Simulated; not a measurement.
## Electronic structure of Si in real space

Input

```
crystal:
  lattice:
    - [2.6205428149, 0.0, 0.0]
    - [-1.3102714075, 2.2694566494, 0.0]
    - [0.0, 0.0, 2.4910179339]
  atoms:
    - { symbol: Si, position: [0.0, 0.0, 0.0] }
hamiltonian:
  xc: pbe
  pseudopotentials: { kind: paw }
kpoints:
  mp_grid: { grid: [12, 12, 11] }
scf:
  occupations: { method: fermi_dirac, width: 0.05 }
output:
  forces: true
  stress: true
  eigenvalues: true
  write_density: true
  write_potential: true
  elf: true
  volumetric_format: npy
```

Launched as:

```sh
dft run input.yaml --threads 2 --pin off --max-ram 5632MiB --backend cpu --events-out ev --progress --plain --runs-dir out
```

Below, planes, directions and counts refer to the conventional cell (a = 2.62 Å, b = 2.62 Å, c = 2.49 Å, α = 90.00°, β = 90.00°, γ = 120.00°).

Space group P6/mmm; a structure from a database of computed crystals, not necessarily the ambient phase.

Computed with Kohn-Sham DFT of a periodic cell, PBE, built-in PAW.

The density is the valence pseudo-density of a PAW calculation; it isn't the true density close to the nuclei.

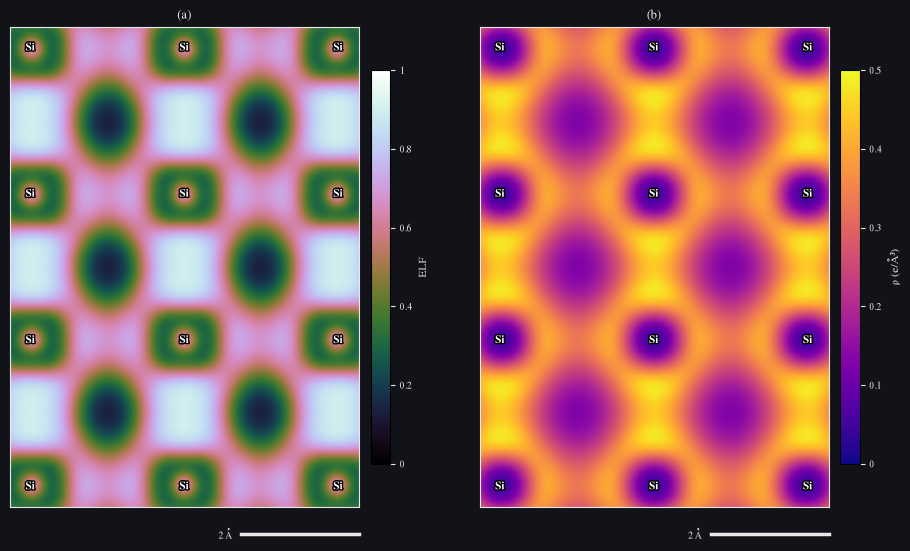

Figure 1. (a) electron localisation function; (b) valence charge density (pseudo) on the (010) plane of the conventional cell.

What does the map show?

Answer. Atoms in the plane: Si.
Si–Si (2.49 Å): the density is about 0.44 e/Å³ at the midpoint; the ELF peaks at about 0.90 between the atoms.
Between the atoms the lowest density in this plane is 0.13 e/Å³.

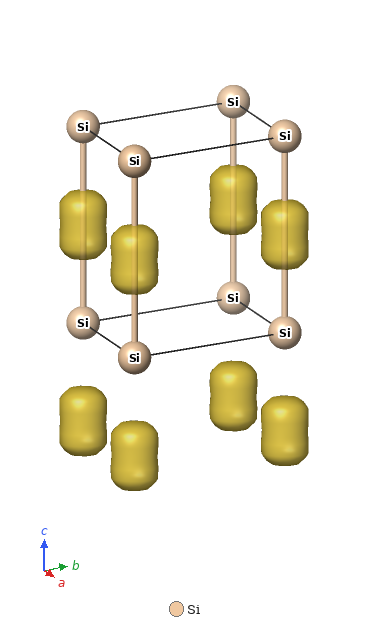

Figure 2. Isosurface of the ELF at 0.85 (yellow), seen slightly off an axis. Core shells and regions of very low density are left out. Sticks mark near contacts.

What do the ELF domains correspond to?

Answer. At this value the surface marks out one region between bonded Si–Si atoms, counted in one cell of 1 atoms. Regions shared between cells count once.

Metal or insulator at this level of theory?

Answer. It is gapless in this calculation (a metal or semimetal).

Timing: the PBE single point behind this needed 0.62 s on 2 threads of Arm Neoverse V2, with a peak memory of 0.25 GiB. The host was shared with other jobs. The program was a development build.
